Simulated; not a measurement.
## Geometry relaxation of Ti$_{16}$CO$_{2}$ (part 1 of 4)

System: Ti$_{16}$CO$_{2}$ (slab, 19 atoms in the cell).
Method: DFT PBE, scalar-relativistic, plane waves, PAW, no spin polarisation.

The structure derives from an entry of the Crystallography Open Database. The input holds or restrains some coordinates. Forces given for the steps count only the free coordinates. It belongs to a series of runs on one base structure; here: 1 CO2 a cell, donor, over a bridge Ti-Ti site.

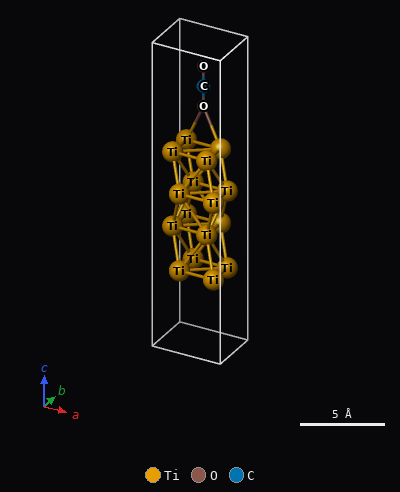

**Figure 1.** The structure as given in the input (ball-and-stick view of the cell of the calculation, with the vacuum cut short, seen slightly off an axis). An atom can appear more than once, as a periodic image.

### Input file
```yaml
crystal:
  lattice:
    - [5.8769161226, 0.0, 0.0]
    - [-2.9384580613, 5.0895586581, 0.0]
    - [0.0, 0.0, 27.4509510213]
  atoms:
    - { symbol: Ti, position: [0.3333333333, 0.1666666667, 0.2914288832] }
    - { symbol: Ti, position: [0.3333333333, 0.6666666667, 0.2914288832] }
    - { symbol: Ti, position: [0.8333333333, 0.1666666667, 0.2914288832] }
    - { symbol: Ti, position: [0.8333333333, 0.6666666667, 0.2914288832] }
    - { symbol: Ti, position: [0.1666666667, 0.3333333333, 0.3761369506] }
    - { symbol: Ti, position: [0.1666666667, 0.8333333333, 0.3761369506] }
    - { symbol: Ti, position: [0.6666666667, 0.3333333333, 0.3761369506] }
    - { symbol: Ti, position: [0.6666666667, 0.8333333333, 0.3761369506] }
    - { symbol: Ti, position: [0.3333333333, 0.1666666667, 0.4638474106] }
    - { symbol: Ti, position: [0.3333333333, 0.6666666667, 0.4638474106] }
    - { symbol: Ti, position: [0.8333333333, 0.1666666667, 0.4638474106] }
    - { symbol: Ti, position: [0.8333333333, 0.6666666667, 0.4638474106] }
    - { symbol: Ti, position: [0.1666666667, 0.3333333333, 0.5429657601] }
    - { symbol: Ti, position: [0.1666666667, 0.8333333333, 0.5429657601] }
    - { symbol: Ti, position: [0.6666666667, 0.3333333333, 0.5429657601] }
    - { symbol: Ti, position: [0.6666666667, 0.8333333333, 0.5429657601] }
    - { symbol: O, position: [0.4166666667, 0.8333333333, 0.7183695192] }
    - { symbol: C, position: [0.4166666667, 0.8333333333, 0.6732891138] }
    - { symbol: O, position: [0.4166666667, 0.8333333333, 0.6282087084] }
basis:
  ecutwfc: 420
kpoints:
  mp_grid: { grid: [4, 4, 1] }
hamiltonian:
  xc: pbe
scf:
  occupations: { method: gaussian, width: 0.1 }
output:
  forces: true
  eigenvalues: true
  write_density: true
  write_potential: true
  elf: true
  volumetric_format: npy
relax:
  adjacent_minimum: "off"
  f_tol: 0.04
  max_steps: 100
  constraints: [{ sites: [0, 1, 2, 3, 4, 5, 6, 7] }]
efield:
  axis: 3
  dipole_correction: true
  ramp_width: 0.04
```

Run on 4 threads of AMD EPYC (Zen 3), 32 GiB of memory available, shared host.

Launched with:
```bash
dft run input.yaml --threads 4 --pin off --max-ram 10240MiB --backend cpu --events-out ev --progress --plain --runs-dir out
```

### Output
```
Engine: dft, x86_64-unknown-linux-gnu
Pseudopotentials: kind: paw
Pseudopotential: Ti, paw, valence charge 12, recommended cutoff 420 eV (normal), Ti.paw
Pseudopotential: O, paw, valence charge 6, recommended cutoff 420 eV (normal), O.paw
Pseudopotential: C, paw, valence charge 4, recommended cutoff 420 eV (normal), C.paw
Functional definition: PBE
  parameter kappa = 0.804
  parameter beta = 0.06672455060314922
  exchange = pbe_x(kappa = kappa, mu = beta*pi^2/3)
  correlation = pbe_c(beta = beta)
Crystal: 19 atoms, lattice volume = 821.083 Å³
Basis set: ecut = 420 eV, 16015 PW (Γ), exchange–correlation on 80×80×384 points (8 copies of the dense FFT grid, shifted against one another)
Bands: 125, of which v1, the nominal top of the filled ones, is band 104 counted from 1 (103 counted from 0)
Symmetry: 2 space group operations
Space group: Cm (ITA 8), of the structure as read, at distance tolerance 9.4e-5 Å
k-points: 7 of 16 (time reversal used)
Non-local potential: Ti, projectors of the file, l = 0: 3, l = 1: 2, l = 2: 3, l = 3: 1
Non-local potential: O, projectors of the file, l = 0: 2, l = 1: 2, l = 2: 1
Non-local potential: C, projectors of the file, l = 0: 2, l = 1: 2, l = 2: 1
PAW form: soft (Blöchl's): semilocal exchange-correlation on the pseudo side does not see the compensation charge
PAW one-centre angular grid: Ti, 590 points (default); XC on 64 Gauss nodes
PAW one-centre angular grid: O, 110 points (default); XC on 64 Gauss nodes
PAW one-centre angular grid: C, 110 points (default); XC on 64 Gauss nodes
Initial density: superposition of atomic densities (neutral atoms: chi_scale 0, normalization atom), corrected by the library's trained network
Initial wavefunctions: pseudopotential atomic-orbital guess
Functional: x = pbe(κ = 0.804, μ = 0.2195149727645171), c = pbe(β = 0.06672455060314922)
SCF iter   1: F=—  HF=-41371.665671 eV  |F-HF|=—  |Δ(HF+E_count)|=         —  Δρ=8.37e-3  dr2=5.05e0  ethr=1.77e-3  p=-0.095 e·Å  D=-2.10e-2 V/Å  ΔV_dip=0.58 eV  dr2_dipole=1.55e0  V_vac-E_F(+/−)=4.64/4.07 eV  ⟨swp⟩=9.4  Hψ=4089  notcnv=0
efield: sawtooth ramp at fractional position 0.9849 (placed from the atoms, in the widest stretch of the axis that holds none; the zero of the levels goes with the place), width 0.0400; the density the first Hamiltonian is built on has a dipole p = -0.095 e·Å; the dipole correction subtracts the counter field D = -2.10e-2 V/Å, which shifts the + side's vacuum level by +0.58 eV against the − side's; the planar-averaged density in the ramp window peaks in size at 9.2e-5 e/Å³
preconditioner: auto → LDOS  [metal: Δε(μ)=0.019 eV  Ē_g=3.106 eV  σ=0.100 eV  W_gap=0.10  n_scr=126 (ndim 8)  ℏωp=11.3 eV  f_vac=0.553  D(μ)=29.83/eV (n_scr^D=256)  β→1.0]
SCF iter   2: F=—  HF=-41371.578395 eV  |F-HF|=—  |Δ(HF+E_count)|=   8.73e-2  Δρ=6.97e-3  dr2=1.10e0  ethr=1.77e-3  p=0.022 e·Å  D=4.79e-3 V/Å  ΔV_dip=-0.13 eV  dr2_dipole=5.96e-2  V_vac-E_F(+/−)=4.30/4.43 eV  ⟨swp⟩=3.0  Hψ=1408  notcnv=0  defer=23
SCF iter   3: F=—  HF=-41371.537870 eV  |F-HF|=—  |Δ(HF+E_count)|=   4.05e-2  Δρ=4.09e-3  dr2=1.68e-1  ethr=5.31e-4  p=0.064 e·Å  D=1.41e-2 V/Å  ΔV_dip=-0.39 eV  dr2_dipole=4.31e-6  V_vac-E_F(+/−)=4.01/4.40 eV  ⟨swp⟩=2.1  Hψ=1407  notcnv=0  defer=13
SCF iter   4: F=—  HF=-41371.511009 eV  |F-HF|=—  |Δ(HF+E_count)|=   2.69e-2  Δρ=8.94e-4  dr2=2.21e-2  ethr=8.07e-5  p=0.061 e·Å  D=1.34e-2 V/Å  ΔV_dip=-0.37 eV  dr2_dipole=5.57e-4  V_vac-E_F(+/−)=4.06/4.43 eV  ⟨swp⟩=2.0  Hψ=932  notcnv=0  defer=13
SCF iter   5: F=—  HF=-41371.511597 eV  |F-HF|=—  |Δ(HF+E_count)|=   5.89e-4  Δρ=5.73e-4  dr2=1.02e-2  ethr=1.06e-5  p=0.075 e·Å  D=1.66e-2 V/Å  ΔV_dip=-0.46 eV  dr2_dipole=1.44e-3  V_vac-E_F(+/−)=4.00/4.45 eV  ⟨swp⟩=2.6  Hψ=1170  notcnv=0  defer=18
SCF iter   6: F=—  HF=-41371.511769 eV  |F-HF|=—  |Δ(HF+E_count)|=   1.72e-4  Δρ=2.88e-4  dr2=1.19e-3  ethr=4.88e-6  p=0.083 e·Å  D=1.84e-2 V/Å  ΔV_dip=-0.50 eV  dr2_dipole=4.41e-5  V_vac-E_F(+/−)=3.97/4.47 eV  ⟨swp⟩=2.3  Hψ=1138  notcnv=0  defer=18
SCF iter   7: F=—  HF=-41371.511785 eV  |F-HF|=—  |Δ(HF+E_count)|=   1.60e-5  Δρ=7.98e-5  dr2=8.05e-5  ethr=5.74e-7  p=0.086 e·Å  D=1.90e-2 V/Å  ΔV_dip=-0.52 eV  dr2_dipole=2.99e-8  V_vac-E_F(+/−)=3.96/4.48 eV  ⟨swp⟩=2.9  Hψ=1349  notcnv=0  defer=18
SCF iter   8: F=-41371.511816 eV  HF=-41371.511818 eV  |F-HF|=1.08e-6  |Δ(HF+E_count)|=   3.26e-5  Δρ=3.01e-5  dr2=1.57e-5  ethr=1.92e-8  p=0.087 e·Å  D=1.91e-2 V/Å  ΔV_dip=-0.52 eV  dr2_dipole=2.90e-6  V_vac-E_F(+/−)=3.96/4.48 eV  ⟨swp⟩=40.9  Hψ=11011  notcnv=0
SCF 1 converged in 8 iterations: F = -41371.511816 eV  dr2 = 1.57e-5
  greatest PAW one-centre occupation: 0.999 electrons in one spin orbital (limit 2), on the Ti atom at site 9 (counted from 0), in its partial waves of l = 0
relax step   1: F+E_penalty+E_count = -41371.51181650 eV  Δ(F+E_penalty+E_count) = +0.000e0 eV  max|allowed force component| = 5.624e0 eV/Å  Δτ_max = 0.0000 Å  (8 SCF iters, dr2 threshold 4.00e-5 eV, accepted)
Initial density: handed on by an earlier stage of this run
Initial wavefunctions: those handed on with the density
iter 1 solved again at ethr=4.35e-4 eV; its pass at ethr=3.10e-3 eV (dr2=9.06e-1 eV) is discarded
SCF iter   1: F=—  HF=-41372.068368 eV  |F-HF|=—  |Δ(HF+E_count)|=         —  Δρ=1.08e-2  dr2=9.29e-1  ethr=4.35e-4  p=0.087 e·Å  D=1.91e-2 V/Å  ΔV_dip=-0.52 eV  dr2_dipole=5.26e-2  V_vac-E_F(+/−)=3.96/4.49 eV  ⟨swp⟩=1.9  Hψ=3085  notcnv=0  defer=20
efield: sawtooth ramp at fractional position 0.9849 (handed on by an earlier solve), width 0.0400; the density the first Hamiltonian is built on has a dipole p = 0.087 e·Å; the dipole correction subtracts the counter field D = 1.91e-2 V/Å, which shifts the + side's vacuum level by -0.52 eV against the − side's; the planar-averaged density in the ramp window peaks in size at 6.7e-6 e/Å³
preconditioner: auto → LDOS  [metal: Δε(μ)=0.007 eV  Ē_g=3.284 eV  σ=0.100 eV  W_gap=0.04  n_scr=126 (ndim 8)  ℏωp=11.3 eV  f_vac=0.549  D(μ)=30.92/eV (n_scr^D=268)  β→1.0]
SCF iter   2: F=—  HF=-41371.991695 eV  |F-HF|=—  |Δ(HF+E_count)|=   7.67e-2  Δρ=5.87e-3  dr2=3.73e-1  ethr=4.35e-4  p=0.150 e·Å  D=3.30e-2 V/Å  ΔV_dip=-0.91 eV  dr2_dipole=1.37e-4  V_vac-E_F(+/−)=3.58/4.49 eV  ⟨swp⟩=2.9  Hψ=1369  notcnv=0  defer=20
SCF iter   3: F=—  HF=-41371.953435 eV  |F-HF|=—  |Δ(HF+E_count)|=   3.83e-2  Δρ=3.37e-3  dr2=1.16e-1  ethr=1.79e-4  p=0.102 e·Å  D=2.26e-2 V/Å  ΔV_dip=-0.62 eV  dr2_dipole=1.50e-3  V_vac-E_F(+/−)=3.87/4.49 eV  ⟨swp⟩=3.0  Hψ=1456  notcnv=0  defer=26
SCF iter   4: F=—  HF=-41371.936272 eV  |F-HF|=—  |Δ(HF+E_count)|=   1.72e-2  Δρ=7.56e-4  dr2=1.14e-2  ethr=5.58e-5  p=0.115 e·Å  D=2.54e-2 V/Å  ΔV_dip=-0.70 eV  dr2_dipole=2.13e-3  V_vac-E_F(+/−)=3.79/4.49 eV  ⟨swp⟩=2.6  Hψ=908  notcnv=0  defer=26
SCF iter   5: F=—  HF=-41371.935704 eV  |F-HF|=—  |Δ(HF+E_count)|=   5.68e-4  Δρ=2.90e-4  dr2=1.58e-3  ethr=5.47e-6  p=0.114 e·Å  D=2.50e-2 V/Å  ΔV_dip=-0.69 eV  dr2_dipole=2.49e-4  V_vac-E_F(+/−)=3.80/4.49 eV  ⟨swp⟩=2.0  Hψ=1160  notcnv=0  defer=24
SCF iter   6: F=—  HF=-41371.935735 eV  |F-HF|=—  |Δ(HF+E_count)|=   3.10e-5  Δρ=1.27e-4  dr2=1.74e-4  ethr=7.62e-7  p=0.115 e·Å  D=2.54e-2 V/Å  ΔV_dip=-0.70 eV  dr2_dipole=4.04e-5  V_vac-E_F(+/−)=3.79/4.49 eV  ⟨swp⟩=2.6  Hψ=1051  notcnv=0  defer=24
SCF iter   7: F=-41371.935765 eV  HF=-41371.935761 eV  |F-HF|=3.32e-6  |Δ(HF+E_count)|=   2.61e-5  Δρ=3.54e-5  dr2=1.44e-5  ethr=4.81e-8  p=0.115 e·Å  D=2.54e-2 V/Å  ΔV_dip=-0.70 eV  dr2_dipole=1.09e-6  V_vac-E_F(+/−)=3.79/4.49 eV  ⟨swp⟩=52.1  Hψ=9353  notcnv=0
SCF 2 converged in 7 iterations: F = -41371.935765 eV  dr2 = 1.44e-5
  greatest PAW one-centre occupation: 0.999 electrons in one spin orbital (limit 2), on the Ti atom at site 11 (counted from 0), in its partial waves of l = 0
relax step   2: F+E_penalty+E_count = -41371.93576472 eV  Δ(F+E_penalty+E_count) = -4.239e-1 eV  max|allowed force component| = 1.457e0 eV/Å  Δτ_max = 0.1942 Å  (7 SCF iters, dr2 threshold 1.00e-4 eV, accepted)
[... from here on the SCF iterations and repeated set-up lines of each step are left out, up to the last step ...]
SCF 3 converged in 6 iterations: F = -41371.965730 eV  dr2 = 6.36e-5
relax step   3: F+E_penalty+E_count = -41371.96573038 eV  Δ(F+E_penalty+E_count) = -2.997e-2 eV  max|allowed force component| = 8.263e-1 eV/Å  Δτ_max = 0.1045 Å  (6 SCF iters, dr2 threshold 1.00e-4 eV, accepted)
SCF 4 converged in 6 iterations: F = -41371.979899 eV  dr2 = 3.57e-5
relax step   4: F+E_penalty+E_count = -41371.97989928 eV  Δ(F+E_penalty+E_count) = -1.417e-2 eV  max|allowed force component| = 1.348e-1 eV/Å  Δτ_max = 0.0987 Å  (6 SCF iters, dr2 threshold 4.58e-5 eV, accepted)
SCF 5 converged in 11 iterations: F = -41371.991498 eV  dr2 = 1.35e-9
relax step   5: F+E_penalty+E_count = -41371.99149768 eV  Δ(F+E_penalty+E_count) = -1.160e-2 eV  max|allowed force component| = 4.236e-1 eV/Å  Δτ_max = 0.1965 Å  (11 SCF iters, accepted)
SCF 6 converged in 8 iterations: F = -41372.006272 eV  dr2 = 2.34e-6
relax step   6: F+E_penalty+E_count = -41372.00627171 eV  Δ(F+E_penalty+E_count) = -1.477e-2 eV  max|allowed force component| = 3.954e-1 eV/Å  Δτ_max = 0.1959 Å  (8 SCF iters, dr2 threshold 1.12e-5 eV, accepted)
SCF 7 converged in 7 iterations: F = -41372.022602 eV  dr2 = 2.35e-5
relax step   7: F+E_penalty+E_count = -41372.02260183 eV  Δ(F+E_penalty+E_count) = -1.633e-2 eV  max|allowed force component| = 2.270e-1 eV/Å  Δτ_max = 0.1948 Å  (7 SCF iters, dr2 threshold 1.00e-4 eV, accepted)
SCF 8 converged in 8 iterations: F = -41372.036793 eV  dr2 = 4.26e-6
relax step   8: F+E_penalty+E_count = -41372.03679340 eV  Δ(F+E_penalty+E_count) = -1.419e-2 eV  max|allowed force component| = 1.398e-1 eV/Å  Δτ_max = 0.1941 Å  (8 SCF iters, dr2 threshold 1.70e-5 eV, accepted)
SCF 9 converged in 8 iterations: F = -41372.046958 eV  dr2 = 4.02e-6
relax step   9: F+E_penalty+E_count = -41372.04695816 eV  Δ(F+E_penalty+E_count) = -1.016e-2 eV  max|allowed force component| = 2.868e-1 eV/Å  Δτ_max = 0.1946 Å  (8 SCF iters, dr2 threshold 6.44e-6 eV, accepted)
SCF 10 converged in 7 iterations: F = -41372.044753 eV  dr2 = 2.36e-5
relax step  10: F+E_penalty+E_count = -41372.04475252 eV  Δ(F+E_penalty+E_count) = +2.206e-3 eV  max|allowed force component| = 7.340e-1 eV/Å  Δτ_max = 0.1919 Å  (7 SCF iters, dr2 threshold 3.12e-5 eV, rejected (line search))
SCF 11 converged in 9 iterations: F = -41372.051895 eV  dr2 = 6.45e-8
relax step  11: F+E_penalty+E_count = -41372.05189461 eV  Δ(F+E_penalty+E_count) = -4.936e-3 eV  max|allowed force component| = 1.293e-1 eV/Å  Δτ_max = 0.0960 Å  (9 SCF iters, accepted)
SCF 12 converged in 7 iterations: F = -41372.055233 eV  dr2 = 3.31e-6
relax step  12: F+E_penalty+E_count = -41372.05523338 eV  Δ(F+E_penalty+E_count) = -3.339e-3 eV  max|allowed force component| = 2.080e-1 eV/Å  Δτ_max = 0.0980 Å  (7 SCF iters, dr2 threshold 3.40e-6 eV, accepted)
SCF 13 converged in 8 iterations: F = -41372.058137 eV  dr2 = 6.17e-7
relax step  13: F+E_penalty+E_count = -41372.05813722 eV  Δ(F+E_penalty+E_count) = -2.904e-3 eV  max|allowed force component| = 5.357e-1 eV/Å  Δτ_max = 0.1448 Å  (8 SCF iters, dr2 threshold 8.80e-6 eV, accepted)
SCF 14 converged in 7 iterations: F = -41372.067616 eV  dr2 = 6.65e-6
relax step  14: F+E_penalty+E_count = -41372.06761607 eV  Δ(F+E_penalty+E_count) = -9.479e-3 eV  max|allowed force component| = 1.009e-1 eV/Å  Δτ_max = 0.2000 Å  (7 SCF iters, dr2 threshold 1.00e-4 eV, accepted)
SCF 15 converged in 9 iterations: F = -41372.072416 eV  dr2 = 4.29e-8
relax step  15: F+E_penalty+E_count = -41372.07241613 eV  Δ(F+E_penalty+E_count) = -4.800e-3 eV  max|allowed force component| = 3.278e-2 eV/Å  Δτ_max = 0.1832 Å  (9 SCF iters, accepted)
SCF 16 converged in 8 iterations: F = -41372.070095 eV  dr2 = 2.29e-8
relax step  16: F+E_penalty+E_count = -41372.07009504 eV  Δ(F+E_penalty+E_count) = +2.321e-3 eV  max|allowed force component| = 4.875e-1 eV/Å  Δτ_max = 0.1101 Å  (8 SCF iters, rejected (line search))
SCF 17 converged in 7 iterations: F = -41372.073617 eV  dr2 = 9.26e-8
relax step  17: F+E_penalty+E_count = -41372.07361743 eV  Δ(F+E_penalty+E_count) = -1.201e-3 eV  max|allowed force component| = 6.465e-2 eV/Å  Δτ_max = 0.0541 Å  (7 SCF iters, accepted)
SCF 18 converged in 8 iterations: F = -41372.071891 eV  dr2 = 5.32e-8
relax step  18: F+E_penalty+E_count = -41372.07189090 eV  Δ(F+E_penalty+E_count) = +1.727e-3 eV  max|allowed force component| = 4.236e-1 eV/Å  Δτ_max = 0.0976 Å  (8 SCF iters, rejected (line search))
SCF 19 converged in 7 iterations: F = -41372.074542 eV  dr2 = 8.09e-8
relax step  19: F+E_penalty+E_count = -41372.07454171 eV  Δ(F+E_penalty+E_count) = -9.243e-4 eV  max|allowed force component| = 4.133e-2 eV/Å  Δτ_max = 0.0488 Å  (7 SCF iters, accepted)
SCF 20 converged in 8 iterations: F = -41372.075108 eV  dr2 = 2.01e-8
relax step  20: F+E_penalty+E_count = -41372.07510806 eV  Δ(F+E_penalty+E_count) = -5.664e-4 eV  max|allowed force component| = 1.433e-2 eV/Å  Δτ_max = 0.0392 Å  (8 SCF iters, accepted)
SCF 21 converged in 8 iterations: F = -41372.075451 eV  dr2 = 2.93e-8
relax step  21: F+E_penalty+E_count = -41372.07545114 eV  Δ(F+E_penalty+E_count) = -3.431e-4 eV  max|allowed force component| = 1.515e-1 eV/Å  Δτ_max = 0.0732 Å  (8 SCF iters, accepted)
SCF 22 converged in 5 iterations: F = -41372.075994 eV  dr2 = 1.48e-6
relax step  22: F+E_penalty+E_count = -41372.07599401 eV  Δ(F+E_penalty+E_count) = -5.429e-4 eV  max|allowed force component| = 6.535e-2 eV/Å  Δτ_max = 0.0330 Å  (5 SCF iters, dr2 threshold 2.76e-6 eV, accepted)
SCF 23 converged in 7 iterations: F = -41372.076291 eV  dr2 = 7.39e-8
relax step  23: F+E_penalty+E_count = -41372.07629082 eV  Δ(F+E_penalty+E_count) = -2.968e-4 eV  max|allowed force component| = 3.940e-3 eV/Å  Δτ_max = 0.0387 Å  (7 SCF iters, accepted)
SCF 24 converged in 8 iterations: F = -41372.076603 eV  dr2 = 2.97e-8
relax step  24: F+E_penalty+E_count = -41372.07660262 eV  Δ(F+E_penalty+E_count) = -3.118e-4 eV  max|allowed force component| = 1.210e-1 eV/Å  Δτ_max = 0.1143 Å  (8 SCF iters, accepted)
SCF 25 converged in 7 iterations: F = -41372.076858 eV  dr2 = 2.04e-8
relax step  25: F+E_penalty+E_count = -41372.07685819 eV  Δ(F+E_penalty+E_count) = -2.556e-4 eV  max|allowed force component| = 5.701e-2 eV/Å  Δτ_max = 0.0208 Å  (7 SCF iters, accepted)
SCF iter   1: F=—  HF=-41372.090919 eV  |F-HF|=—  |Δ(HF+E_count)|=         —  Δρ=4.21e-3  dr2=5.25e-2  ethr=2.79e-4  p=0.010 e·Å  D=2.11e-3 V/Å  ΔV_dip=-0.06 eV  dr2_dipole=1.58e-5  V_vac-E_F(+/−)=4.42/4.48 eV  ⟨swp⟩=4.0  Hψ=1577  notcnv=0  defer=5
efield: sawtooth ramp at fractional position 0.9849 (handed on by an earlier solve), width 0.0400; the density the first Hamiltonian is built on has a dipole p = 0.010 e·Å; the dipole correction subtracts the counter field D = 2.11e-3 V/Å, which shifts the + side's vacuum level by -0.06 eV against the − side's; the planar-averaged density in the ramp window peaks in size at 6.8e-6 e/Å³
preconditioner: auto → LDOS  [metal: Δε(μ)=0.024 eV  Ē_g=3.063 eV  σ=0.100 eV  W_gap=0.14  n_scr=126 (ndim 8)  ℏωp=11.3 eV  f_vac=0.544  D(μ)=30.71/eV (n_scr^D=268)  β→1.0]
SCF iter   2: F=—  HF=-41372.083689 eV  |F-HF|=—  |Δ(HF+E_count)|=   7.23e-3  Δρ=1.40e-3  dr2=1.58e-2  ethr=2.52e-5  p=0.031 e·Å  D=6.86e-3 V/Å  ΔV_dip=-0.19 eV  dr2_dipole=7.73e-5  V_vac-E_F(+/−)=4.29/4.48 eV  ⟨swp⟩=3.0  Hψ=1139  notcnv=0  defer=5
SCF iter   3: F=—  HF=-41372.077838 eV  |F-HF|=—  |Δ(HF+E_count)|=   5.85e-3  Δρ=7.19e-4  dr2=3.76e-3  ethr=7.60e-6  p=0.010 e·Å  D=2.21e-3 V/Å  ΔV_dip=-0.06 eV  dr2_dipole=1.08e-5  V_vac-E_F(+/−)=4.42/4.48 eV  ⟨swp⟩=3.0  Hψ=1060  notcnv=0  defer=5
SCF iter   4: F=—  HF=-41372.077456 eV  |F-HF|=—  |Δ(HF+E_count)|=   3.81e-4  Δρ=5.16e-4  dr2=2.35e-3  ethr=1.81e-6  p=0.007 e·Å  D=1.48e-3 V/Å  ΔV_dip=-0.04 eV  dr2_dipole=1.78e-5  V_vac-E_F(+/−)=4.44/4.48 eV  ⟨swp⟩=3.0  Hψ=1002  notcnv=0  defer=5
SCF iter   5: F=—  HF=-41372.077058 eV  |F-HF|=—  |Δ(HF+E_count)|=   3.99e-4  Δρ=2.18e-4  dr2=4.04e-4  ethr=1.13e-6  p=0.009 e·Å  D=1.94e-3 V/Å  ΔV_dip=-0.05 eV  dr2_dipole=3.05e-6  V_vac-E_F(+/−)=4.43/4.48 eV  ⟨swp⟩=2.0  Hψ=906  notcnv=0  defer=5
SCF iter   6: F=—  HF=-41372.076965 eV  |F-HF|=—  |Δ(HF+E_count)|=   9.26e-5  Δρ=5.28e-5  dr2=2.42e-5  ethr=1.94e-7  p=0.010 e·Å  D=2.16e-3 V/Å  ΔV_dip=-0.06 eV  dr2_dipole=2.94e-7  V_vac-E_F(+/−)=4.42/4.48 eV  ⟨swp⟩=3.0  Hψ=1098  notcnv=0  defer=5
SCF iter   7: F=—  HF=-41372.077292 eV  |F-HF|=—  |Δ(HF+E_count)|=   3.27e-4  Δρ=8.35e-6  dr2=5.33e-7  ethr=1.16e-8  p=0.010 e·Å  D=2.22e-3 V/Å  ΔV_dip=-0.06 eV  dr2_dipole=3.21e-8  V_vac-E_F(+/−)=4.42/4.48 eV  ⟨swp⟩=3.0  Hψ=1141  notcnv=0  defer=5
SCF iter   8: F=-41372.077292 eV  HF=-41372.077292 eV  |F-HF|=5.80e-9  |Δ(HF+E_count)|=   1.97e-7  Δρ=1.66e-6  dr2=4.30e-8  ethr=4.81e-11  p=0.010 e·Å  D=2.22e-3 V/Å  ΔV_dip=-0.06 eV  dr2_dipole=6.97e-9  V_vac-E_F(+/−)=4.42/4.48 eV  ⟨swp⟩=17.3  Hψ=6383  notcnv=0
SCF 26 converged in 8 iterations: F = -41372.077292 eV  dr2 = 4.30e-8
relax step  26: F+E_penalty+E_count = -41372.07729209 eV  Δ(F+E_penalty+E_count) = -4.339e-4 eV  max|allowed force component| = 1.947e-2 eV/Å  Δτ_max = 0.0963 Å  (8 SCF iters, accepted)
```

The PBE relaxation behind this (19 atoms in its input) took 10 min on 4 threads of AMD EPYC 7R43 (Zen 3). The machine was shared, and the program was a development build.
